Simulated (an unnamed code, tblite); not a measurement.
# V(en)(acac)2 (C₁₂H₂₂N₂O₄V): which spin state is lowest

Aim: set other spin states of V(en)(acac)2 (C₁₂H₂₂N₂O₄V) against its quartet, on many levels of theory.

Method: as each input shows; program: unnamed code, Gaussian basis.

The runs, in order: doublet, relaxed (GFN1-xTB, GFN2-xTB, PBE0-D4/def2-TZVP, PBE-D4/def2-TZVP, r2SCAN-D4/def2-TZVP, PBE-QIDH/def2-TZVP, ωB97X-V/def2-TZVP, B2PLYP/def2-TZVP, LC-ωPBE(0.10)/def2-SVP, LC-ωPBE(0.15)/def2-SVP, LC-ωPBE(0.20)/def2-SVP, LC-ωPBE(0.30)/def2-SVP, HF/STO-3G, MP2/def2-SVP, RPA/def2-SVP); the quartet's energies come from earlier runs.

1 further run of the same task is left out (it didn't finish).

## (1) The geometry

The quartet was relaxed beforehand with PBE-D4/def2-SVP.

41 atoms, charge 0, spin multiplicity 4.

Atoms are counted from 1 here; the program's logs count them from 0.

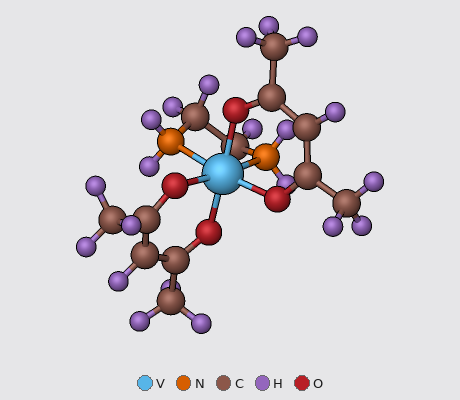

The structure; vanadium blue, nitrogen orange, carbon brown, hydrogen purple, oxygen red.

Formally the metal is d3. No spin-orbit coupling is included.

## (2) Relaxing the doublet

in.yaml

```yaml
crystal:
  periodic: [false, false, false]
  atoms:
    - {symbol: V, position_ang: [0.075965, 0.001177, 0.072107]}
    - {symbol: N, position_ang: [0.270870, 0.044807, 2.269372]}
    - {symbol: C, position_ang: [1.660157, -0.318865, 2.600213]}
    - {symbol: C, position_ang: [2.612851, 0.380352, 1.628214]}
    - {symbol: N, position_ang: [2.275663, -0.010204, 0.247803]}
    - {symbol: H, position_ang: [0.024185, 0.983657, 2.613143]}
    - {symbol: H, position_ang: [-0.401790, -0.621465, 2.668926]}
    - {symbol: H, position_ang: [1.945436, -0.077117, 3.649551]}
    - {symbol: H, position_ang: [1.747469, -1.418081, 2.473671]}
    - {symbol: H, position_ang: [2.469681, 1.478686, 1.699257]}
    - {symbol: H, position_ang: [3.668260, 0.159345, 1.907928]}
    - {symbol: H, position_ang: [2.629494, -0.948469, 0.013713]}
    - {symbol: H, position_ang: [2.661180, 0.649982, -0.438842]}
    - {symbol: O, position_ang: [-1.897523, 0.069747, 0.255745]}
    - {symbol: C, position_ang: [-2.603253, 1.133387, 0.449505]}
    - {symbol: C, position_ang: [-4.092708, 0.903068, 0.584807]}
    - {symbol: C, position_ang: [-2.086894, 2.450981, 0.537732]}
    - {symbol: C, position_ang: [-0.730750, 2.823149, 0.371872]}
    - {symbol: C, position_ang: [-0.335173, 4.282801, 0.433997]}
    - {symbol: O, position_ang: [0.233533, 1.992616, 0.139990]}
    - {symbol: H, position_ang: [-4.646619, 1.817997, 0.869605]}
    - {symbol: H, position_ang: [-4.501782, 0.526469, -0.378034]}
    - {symbol: H, position_ang: [-4.283444, 0.107658, 1.335926]}
    - {symbol: H, position_ang: [-2.809826, 3.260305, 0.714949]}
    - {symbol: H, position_ang: [-1.167301, 4.939863, 0.752631]}
    - {symbol: H, position_ang: [0.015928, 4.619346, -0.566382]}
    - {symbol: H, position_ang: [0.522015, 4.417832, 1.128170]}
    - {symbol: O, position_ang: [0.170769, -1.986363, 0.256287]}
    - {symbol: C, position_ang: [0.399508, -2.827871, -0.698965]}
    - {symbol: C, position_ang: [0.479814, -4.281243, -0.284058]}
    - {symbol: C, position_ang: [0.545756, -2.473031, -2.061965]}
    - {symbol: C, position_ang: [0.438989, -1.163686, -2.595111]}
    - {symbol: C, position_ang: [0.555362, -0.952420, -4.088944]}
    - {symbol: O, position_ang: [0.240459, -0.092762, -1.902077]}
    - {symbol: H, position_ang: [0.794899, -4.947044, -1.110587]}
    - {symbol: H, position_ang: [1.184984, -4.397727, 0.566841]}
    - {symbol: H, position_ang: [-0.513285, -4.622020, 0.083342]}
    - {symbol: H, position_ang: [0.722659, -3.290470, -2.775741]}
    - {symbol: H, position_ang: [0.836789, -1.872975, -4.634409]}
    - {symbol: H, position_ang: [1.300999, -0.157260, -4.299578]}
    - {symbol: H, position_ang: [-0.413325, -0.584173, -4.490595]}
basis:
  gaussian: {orbitals: def2-SVP}
magnetization: {spin_polarized: true, initial_magnetization: 1}
hamiltonian: {xc: pbe, dispersion: d4}
scf: {lower_state_search: "off"}
output: {orbitals: {seedname: orbitals}}
relax: {f_tol: 0.03, max_steps: 70}
```

Run with:

```console
dft run in.yaml --threads 2 --pin off --events-out ev --progress --plain --max-ram 32768MiB --backend cuda --devices 0, --max-vram 18GiB
```

What it wrote, cut to the lines that bear on the results:

```text
Functional definition: PBE
  name "PBE"
  cite "Perdew, Burke & Ernzerhof, Phys. Rev. Lett. 77, 3865 (1996) doi:10.1103/PhysRevLett.77.3865"
  parent pbe
[...]
4470 factors; their error is unknown
[...]
mean field -49608.02520581 eV, -1823.0613007865 hartree, gradient 2.3e-6 eV, S^2 1.469177; 0 other end points of the search recorded, 0 dependent functions left out
[...]
reference -49608.02529212 eV, -1823.0613039580 hartree; 82, 81 occupied and 311, 312 virtual orbitals, 4470 factors
relax step   1: F+E_penalty+E_count = -49609.36576209 eV  Δ(F+E_penalty+E_count) = +0.000e0 eV  max|allowed force component| = 9.277e-1 eV/Å  Δτ_max = 0.0000 Å  (75 SCF iters, accepted)
[...]
relax step   3: F+E_penalty+E_count = -49609.50296690 eV  Δ(F+E_penalty+E_count) = -5.855e-2 eV  max|allowed force component| = 2.877e-1 eV/Å  Δτ_max = 0.1481 Å  (48 SCF iters, accepted)
[...]
relax step   5: F+E_penalty+E_count = -49609.52446899 eV  Δ(F+E_penalty+E_count) = -2.150e-2 eV  max|allowed force component| = 8.636e-2 eV/Å  Δτ_max = 0.0341 Å  (38 SCF iters, accepted)
[...]
relax step   7: F+E_penalty+E_count = -49609.52675766 eV  Δ(F+E_penalty+E_count) = -7.078e-4 eV  max|allowed force component| = 2.306e-2 eV/Å  Δτ_max = 0.0150 Å  (37 SCF iters, accepted)
[...]
Atom 26 at     0.463681     4.420520     1.187255 Å, force    -0.004634    -0.002228    -0.004128 eV/Å
Atom 27 at     0.254544    -1.932028     0.241585 Å, force    -0.005081    -0.004186    -0.004030 eV/Å
Atom 28 at     0.365571    -2.834086    -0.702329 Å, force     0.013253     0.006500     0.006823 eV/Å
Atom 29 at     0.425131    -4.264287    -0.227660 Å, force    -0.003445    -0.008346     0.001050 eV/Å
Atom 30 at     0.457522    -2.507340    -2.069249 Å, force    -0.004153    -0.006469    -0.005971 eV/Å
Atom 31 at     0.412452    -1.189368    -2.576180 Å, force     0.016200     0.010814     0.006509 eV/Å
Atom 32 at     0.532819    -0.897691    -4.049635 Å, force    -0.004902     0.001815    -0.006191 eV/Å
Atom 33 at     0.267195    -0.142395    -1.805361 Å, force    -0.008910    -0.005569    -0.007067 eV/Å
Atom 34 at     0.573437    -4.979326    -1.059242 Å, force    -0.001548     0.005763     0.004900 eV/Å
Atom 35 at     1.248473    -4.398426     0.508567 Å, force    -0.004159     0.002724    -0.004809 eV/Å
Atom 36 at    -0.513928    -4.533740     0.303758 Å, force     0.005557     0.000404    -0.001892 eV/Å
Atom 37 at     0.592475    -3.329107    -2.787327 Å, force    -0.005126     0.000713     0.001537 eV/Å
Atom 38 at     0.700480    -1.816132    -4.643787 Å, force    -0.002073     0.004209     0.003390 eV/Å
Atom 39 at     1.367377    -0.189611    -4.243845 Å, force    -0.002796    -0.004313     0.000419 eV/Å
Atom 40 at    -0.389618    -0.400462    -4.422506 Å, force     0.006275    -0.002029     0.002522 eV/Å
Dipole moment:     0.810253     0.010662     0.801357 e Å
Checks for a lower state left out: stability, starts, cluster_reference, orbital_swaps, neighbouring_geometries, increment
```

It took 88 s on 1 × H100 (card shared with other runs) with 2 threads of AMD EPYC 7R13, shared host.

The steps of the relaxation: (the energy doesn't fall at every step)

```
step  energy from step 1 (eV)  largest force component (eV/Å)
   1                   0.0000                          0.9277
   2                  -0.0787                          0.7360
   3                  -0.1372                          0.2877
   4                  -0.0830                          1.0446
   5                  -0.1587                          0.0864
   6                  -0.1603                          0.0327
   7                  -0.1610                          0.0231
   8                  -0.1623                          0.0313
   9                  -0.1628                          0.0211
  10                  -0.1633                          0.0162
```

The force was under the threshold of 0.03 eV/Å already at step 7, but the program went on to step 10.

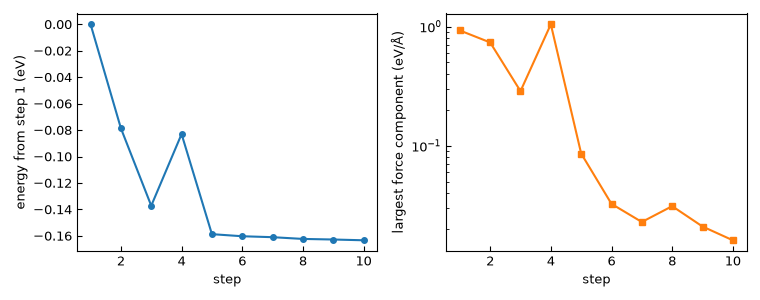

Energy and force, step by step.

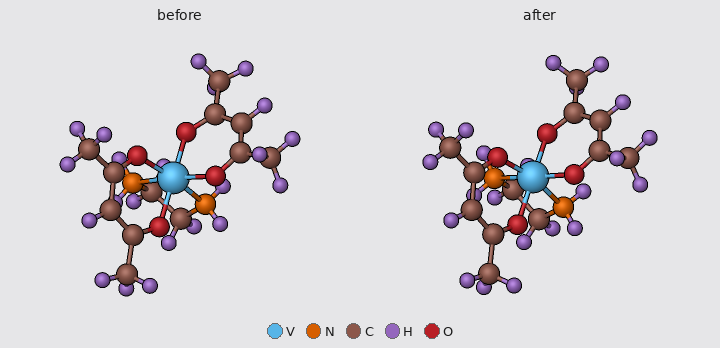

Before and after, at one scale.

Distances of close pairs at the start and the end, largest changes first:

```
   bond  before (Å)  after (Å)  change (Å)
 V1–O34       1.983      1.888      -0.095
 V1–O14       1.983      1.889      -0.095
 V1–O20       1.999      1.950      -0.049
 V1–O28       1.998      1.950      -0.049
C32–O34       1.291      1.308      +0.017
O14–C15       1.291      1.308      +0.017
O28–C29       1.293      1.310      +0.017
C18–O20       1.294      1.310      +0.017
```

## (3) Doublet, first pass, PBE-D4/def2-SVP

start.molden holds the orbitals of an earlier run on this state, given as this run's starting guess.

in.yaml

```yaml
crystal:
  periodic: [false, false, false]
  atoms:
    - {symbol: V, position_ang: [0.067747, 0.000854, 0.067099]}
    - {symbol: N, position_ang: [0.283684, -0.123346, 2.255742]}
    - {symbol: C, position_ang: [1.695890, -0.394333, 2.573855]}
    - {symbol: C, position_ang: [2.586356, 0.450030, 1.662870]}
    - {symbol: N, position_ang: [2.256728, 0.156809, 0.257763]}
    - {symbol: H, position_ang: [-0.047725, 0.755322, 2.676258]}
    - {symbol: H, position_ang: [-0.329088, -0.883475, 2.574981]}
    - {symbol: H, position_ang: [1.953759, -0.208959, 3.641297]}
    - {symbol: H, position_ang: [1.870025, -1.470554, 2.367900]}
    - {symbol: H, position_ang: [2.368447, 1.525696, 1.825482]}
    - {symbol: H, position_ang: [3.658780, 0.281603, 1.911520]}
    - {symbol: H, position_ang: [2.684961, -0.720654, -0.066904]}
    - {symbol: H, position_ang: [2.559652, 0.912920, -0.368123]}
    - {symbol: O, position_ang: [-1.804313, 0.122353, 0.284343]}
    - {symbol: C, position_ang: [-2.587186, 1.161024, 0.424464]}
    - {symbol: C, position_ang: [-4.055499, 0.851964, 0.562929]}
    - {symbol: C, position_ang: [-2.097102, 2.485921, 0.447365]}
    - {symbol: C, position_ang: [-0.735540, 2.829084, 0.337612]}
    - {symbol: C, position_ang: [-0.279092, 4.265999, 0.373421]}
    - {symbol: O, position_ang: [0.218853, 1.937982, 0.227614]}
    - {symbol: H, position_ang: [-4.659660, 1.764513, 0.727018]}
    - {symbol: H, position_ang: [-4.431422, 0.340277, -0.350359]}
    - {symbol: H, position_ang: [-4.232040, 0.150335, 1.406815]}
    - {symbol: H, position_ang: [-2.824520, 3.300046, 0.578520]}
    - {symbol: H, position_ang: [-1.118424, 4.972083, 0.521032]}
    - {symbol: H, position_ang: [0.239118, 4.529963, -0.574547]}
    - {symbol: H, position_ang: [0.463681, 4.420520, 1.187255]}
    - {symbol: O, position_ang: [0.254544, -1.932028, 0.241585]}
    - {symbol: C, position_ang: [0.365571, -2.834086, -0.702329]}
    - {symbol: C, position_ang: [0.425131, -4.264287, -0.227660]}
    - {symbol: C, position_ang: [0.457522, -2.507340, -2.069249]}
    - {symbol: C, position_ang: [0.412452, -1.189368, -2.576180]}
    - {symbol: C, position_ang: [0.532819, -0.897691, -4.049635]}
    - {symbol: O, position_ang: [0.267195, -0.142395, -1.805361]}
    - {symbol: H, position_ang: [0.573437, -4.979326, -1.059242]}
    - {symbol: H, position_ang: [1.248473, -4.398426, 0.508567]}
    - {symbol: H, position_ang: [-0.513928, -4.533740, 0.303758]}
    - {symbol: H, position_ang: [0.592475, -3.329107, -2.787327]}
    - {symbol: H, position_ang: [0.700480, -1.816132, -4.643787]}
    - {symbol: H, position_ang: [1.367377, -0.189611, -4.243845]}
    - {symbol: H, position_ang: [-0.389618, -0.400462, -4.422506]}
basis:
  gaussian: {orbitals: def2-SVP, initial_orbitals: start.molden}
magnetization: {spin_polarized: true, initial_magnetization: 1}
hamiltonian: {xc: pbe, dispersion: d4}
output: {orbitals: {seedname: orbitals}}
```

Same command.

What it wrote, cut to the lines that bear on the results:

```text
Functional definition: PBE
  name "PBE"
  cite "Perdew, Burke & Ernzerhof, Phys. Rev. Lett. 77, 3865 (1996) doi:10.1103/PhysRevLett.77.3865"
  parent pbe
[...]
4470 factors; their error is unknown
[...]
mean field -49608.17754693 eV, -1823.0668992193 hartree, gradient 1.6e-5 eV, S^2 1.026505; 11 other end points of the search recorded, 0 dependent functions left out
reference -49608.17763010 eV, -1823.0669022756 hartree; 82, 81 occupied and 311, 312 virtual orbitals, 4470 factors
Total energy: -49609.52918977 eV, -1823.1165711776 hartree
```

It took 42 s on 1 × H100 (card shared with other runs) with 2 threads of AMD EPYC 7R13, shared host; peak host memory 1.4 GiB.

From the report: HOMO -2.16 eV, LUMO -1.85 eV (over both spins); ⟨S²⟩ 1.027 (pure: 0.75). Doubts: spin contamination.

## (4) Doublet, GFN1-xTB

Tight binding, by tblite at 300 K electronic temperature and without a spin-polarisation term:

```python
tblite.interface.Calculator('GFN1-xTB', numbers, positions, charge=0, uhf=1).singlepoint()
```

Energy -1739.2473 eV.

## (5) Doublet, GFN2-xTB

Tight binding, by tblite at 300 K electronic temperature and without a spin-polarisation term:

```python
tblite.interface.Calculator('GFN2-xTB', numbers, positions, charge=0, uhf=1).singlepoint()
```

Energy -1661.2232 eV.

## (6) Doublet, PBE0-D4/def2-TZVP

in.yaml: that of step 3 with these lines changed.

```diff
@@ -45,5 +45,6 @@
 basis:
-  gaussian: {orbitals: def2-SVP, initial_orbitals: start.molden}
+  gaussian: {orbitals: def2-TZVP, fitting: {mean_field: def2-universal-jkfit}, initial_orbitals: start.molden}
 magnetization: {spin_polarized: true, initial_magnetization: 1}
-hamiltonian: {xc: pbe, dispersion: d4}
+hamiltonian: {xc: pbe0, dispersion: d4}
+scf: {omitted_lower_state_checks: [starts]}
 output: {orbitals: {seedname: orbitals}}
```

Launched as before.

What it wrote, cut to the lines that bear on the results:

```text
Functional definition: PBE0
  name "PBE0"
  cite "Adamo & Barone, J. Chem. Phys. 110, 6158 (1999) doi:10.1063/1.478522"
  cite "Perdew, Burke & Ernzerhof, Phys. Rev. Lett. 77, 3865 (1996) doi:10.1103/PhysRevLett.77.3865"
  parent pbe
[...]
2022 factors; integrals over basis functions are off by at most 8.7e-1 eV
[...]
mean field -49639.08923950 eV, -1824.2028829686 hartree, gradient 8.5e-6 eV, S^2 1.422118; 0 other end points of the search recorded, 0 dependent functions left out
reference -49639.08930495 eV, -1824.2028853738 hartree; 82, 81 occupied and 653, 654 virtual orbitals, 2022 factors
Total energy: -49640.26449196 eV, -1824.2460726997 hartree
Checks for a lower state left out: starts
```

Wall time 21 s (1 × H100 (card shared with other runs) with 2 threads of AMD EPYC 7R13, shared host); peak host memory 1.4 GiB.

From the report: HOMO -2.67 eV, LUMO -1.31 eV (over both spins); ⟨S²⟩ 1.422 (pure: 0.75). Doubts: spin contamination.

## (7) Doublet, PBE-D4/def2-TZVP

in.yaml: that of step 6 with these lines changed.

```diff
@@ -47,3 +47,3 @@
 magnetization: {spin_polarized: true, initial_magnetization: 1}
-hamiltonian: {xc: pbe0, dispersion: d4}
+hamiltonian: {xc: pbe, dispersion: d4}
 scf: {omitted_lower_state_checks: [starts]}
```

Same command.

What it wrote:

```text
Functional definition: PBE
  name "PBE"
  cite "Perdew, Burke & Ernzerhof, Phys. Rev. Lett. 77, 3865 (1996) doi:10.1103/PhysRevLett.77.3865"
  parent pbe
  parameter kappa = 0.804
  parameter beta = 0.06672455060314922
  exchange = pbe_x(kappa = kappa, mu = beta*pi^2/3)
  correlation = pbe_c(beta = beta)
these checks for a lower state are left out or cut short: starts
2022 factors; integrals over basis functions are off by at most 8.7e-1 eV
mean field evaluation 1: about -49637.1728 eV, gradient 1.4e1 eV
mean field evaluation 2: about -49637.8466 eV, gradient 9.5e-1 eV
mean field evaluation 4: about -49637.9475 eV, gradient 6.2e-2 eV
mean field evaluation 8: about -49637.9410 eV, gradient 2.3e-5 eV
mean field evaluation 16: about -49637.9410 eV, gradient 2.7e-6 eV
mean field -49637.94096495 eV, -1824.1606846569 hartree, gradient 2.7e-6 eV, S^2 0.985326; 0 other end points of the search recorded, 0 dependent functions left out
reference -49637.94105447 eV, -1824.1606879468 hartree; 82, 81 occupied and 653, 654 virtual orbitals, 2022 factors
Total energy: -49639.29261414 eV, -1824.2103568488 hartree
Checks for a lower state left out: starts
```

It took 10 s on 1 × H100 (card shared with other runs) with 2 threads of AMD EPYC 7R13, shared host; peak host memory 1.4 GiB.

From the report: HOMO -2.36 eV, LUMO -2.06 eV (over both spins); ⟨S²⟩ 0.985 (pure: 0.75). Doubts: spin contamination.

## (8) Doublet, r2SCAN-D4/def2-TZVP

in.yaml: that of step 7 with these lines changed.

```diff
@@ -47,3 +47,3 @@
 magnetization: {spin_polarized: true, initial_magnetization: 1}
-hamiltonian: {xc: pbe, dispersion: d4}
+hamiltonian: {xc: r2scan, dispersion: d4}
 scf: {omitted_lower_state_checks: [starts]}
```

Same command.

What it wrote, cut to the lines that bear on the results:

```text
Functional definition: r2SCAN
  name "r2SCAN"
  cite "Furness, Kaplan, Ning, Perdew & Sun, J. Phys. Chem. Lett. 11, 8208 (2020) doi:10.1021/acs.jpclett.0c02405"
  cite "Furness, Kaplan, Ning, Perdew & Sun, J. Phys. Chem. Lett. 11, 9248 (2020) doi:10.1021/acs.jpclett.0c03077"
  parent r2scan
[...]
2022 factors; integrals over basis functions are off by at most 8.7e-1 eV
[...]
mean field -49659.34459449 eV, -1824.9472535348 hartree, gradient 1.1e-5 eV, S^2 1.258224; 0 other end points of the search recorded, 0 dependent functions left out
reference -49659.34462390 eV, -1824.9472546154 hartree; 82, 81 occupied and 653, 654 virtual orbitals, 2022 factors
Total energy: -49659.76079331 eV, -1824.9625485593 hartree
Checks for a lower state left out: starts
```

It took 14 s on 1 × H100 (card shared with other runs) with 2 threads of AMD EPYC 7R13, shared host; peak host memory 1.6 GiB.

Report: HOMO -2.26 eV, LUMO -1.93 eV (over both spins); ⟨S²⟩ 1.258 (pure: 0.75). Doubts: spin contamination.

## (9) Doublet, PBE-QIDH/def2-TZVP

in.yaml: that of step 8 with these lines changed.

```diff
@@ -47,4 +47,3 @@
 magnetization: {spin_polarized: true, initial_magnetization: 1}
-hamiltonian: {xc: r2scan, dispersion: d4}
+hamiltonian: {xc: {name: PBE-QIDH}}
 scf: {omitted_lower_state_checks: [starts]}
-output: {orbitals: {seedname: orbitals}}
```

The command is unchanged.

What it wrote, cut to the lines that bear on the results:

```text
Functional definition: PBE-QIDH
  name "PBE-QIDH"
  cite "Brémond, Sancho-García, Pérez-Jiménez & Adamo, J. Chem. Phys. 141, 031101 (2014) doi:10.1063/1.4890314"
  cite "Perdew, Burke & Ernzerhof, Phys. Rev. Lett. 77, 3865 (1996) doi:10.1103/PhysRevLett.77.3865"
[...]
2022 factors; integrals over basis functions are off by at most 8.7e-1 eV
[...]
mean field -49593.10364192 eV, -1822.5129434277 hartree, gradient 9.7e-6 eV, S^2 1.780612; 0 other end points of the search recorded, 0 dependent functions left out
23 core orbitals not correlated: weight in the atoms' cores, before any rotation towards them, 1.000 or more for the frozen orbitals, at most 0.000 for the correlated occupied ones
reference -49593.10366792 eV, -1822.5129443830 hartree; 59, 58 occupied and 653, 654 virtual orbitals, 2022 factors
second order -112.69019487 eV of doubles, -0.00000000 eV of singles
Total energy: -49630.66706621 eV, -1823.8933738087 hartree
Checks for a lower state left out: starts
```

Run time: 15 s. Hardware: 1 × H100 (card shared with other runs) with 2 threads of AMD EPYC 7R13, shared host; peak host memory 4 GiB.

From the report: ⟨S²⟩ 1.781 (pure: 0.75). Doubts: spin contamination.

## (10) Doublet, ωB97X-V/def2-TZVP

in.yaml: that of step 9 with these lines changed.

```diff
@@ -47,3 +47,4 @@
 magnetization: {spin_polarized: true, initial_magnetization: 1}
-hamiltonian: {xc: {name: PBE-QIDH}}
+hamiltonian: {xc: {name: wB97X-V}}
 scf: {omitted_lower_state_checks: [starts]}
+output: {orbitals: {seedname: orbitals}}
```

Same command.

What it wrote, cut to the lines that bear on the results:

```text
Functional definition: wB97X-V
  name "wB97X-V"
  cite "Mardirossian & Head-Gordon, Phys. Chem. Chem. Phys. 16, 9904 (2014) doi:10.1039/C3CP54374A"
  cite "Becke, J. Chem. Phys. 107, 8554 (1997) doi:10.1063/1.475007"
  cite "Vydrov & Van Voorhis, J. Chem. Phys. 133, 244103 (2010) doi:10.1063/1.3521275"
[...]
      + integral(e_c_pw_opposite_spin*poly(b97_u_opposite, cos0, cos1)) + vv10(b, c)
[...]
2022 factors; integrals over basis functions are off by at most 8.7e-1 eV
2022 factors; integrals over basis functions are off by at most 3.4e-7 eV
[...]
mean field -49661.47532129 eV, -1825.0255563006 hartree, gradient 6.4e-6 eV, S^2 1.538021; 0 other end points of the search recorded, 0 dependent functions left out
reference -49661.47531729 eV, -1825.0255561536 hartree; 82, 81 occupied and 653, 654 virtual orbitals, 2022 factors
Total energy: -49661.47531729 eV, -1825.0255561536 hartree
Checks for a lower state left out: starts
```

Run time: 31 s. Hardware: 1 × H100 (card shared with other runs) with 2 threads of AMD EPYC 7R13, shared host; peak host memory 1.8 GiB.

Report: HOMO -4.12 eV, LUMO 0.35 eV (over both spins); ⟨S²⟩ 1.538 (pure: 0.75). Doubts: spin contamination.

## (11) Doublet, B2PLYP/def2-TZVP

in.yaml: that of step 10 with these lines changed.

```diff
@@ -47,4 +47,3 @@
 magnetization: {spin_polarized: true, initial_magnetization: 1}
-hamiltonian: {xc: {name: wB97X-V}}
+hamiltonian: {xc: {name: B2PLYP}}
 scf: {omitted_lower_state_checks: [starts]}
-output: {orbitals: {seedname: orbitals}}
```

Launched as before.

What it wrote, cut to the lines that bear on the results:

```text
Functional definition: B2PLYP
  name "B2PLYP"
  cite "Grimme, J. Chem. Phys. 124, 034108 (2006) doi:10.1063/1.2148954"
  cite "Becke, Phys. Rev. A 38, 3098 (1988) doi:10.1103/PhysRevA.38.3098"
  cite "Lee, Yang & Parr, Phys. Rev. B 37, 785 (1988) doi:10.1103/PhysRevB.37.785"
[...]
2022 factors; integrals over basis functions are off by at most 8.7e-1 eV
[...]
mean field -49614.01107355 eV, -1823.2812773683 hartree, gradient 2.3e-6 eV, S^2 1.662359; 0 other end points of the search recorded, 0 dependent functions left out
23 core orbitals not correlated: weight in the atoms' cores, before any rotation towards them, 1.000 or more for the frozen orbitals, at most 0.000 for the correlated occupied ones
reference -49614.01142130 eV, -1823.2812901479 hartree; 59, 58 occupied and 653, 654 virtual orbitals, 2022 factors
second order -122.92195920 eV of doubles, -0.00000000 eV of singles
Total energy: -49647.20035028 eV, -1824.5009607918 hartree
Checks for a lower state left out: starts
```

It took 19 s on 1 × H100 (card shared with other runs) with 2 threads of AMD EPYC 7R13, shared host; peak host memory 4 GiB.

⟨S²⟩ 1.662 (pure: 0.75). Doubts: spin contamination.

(Continued in part 2 of 2.)
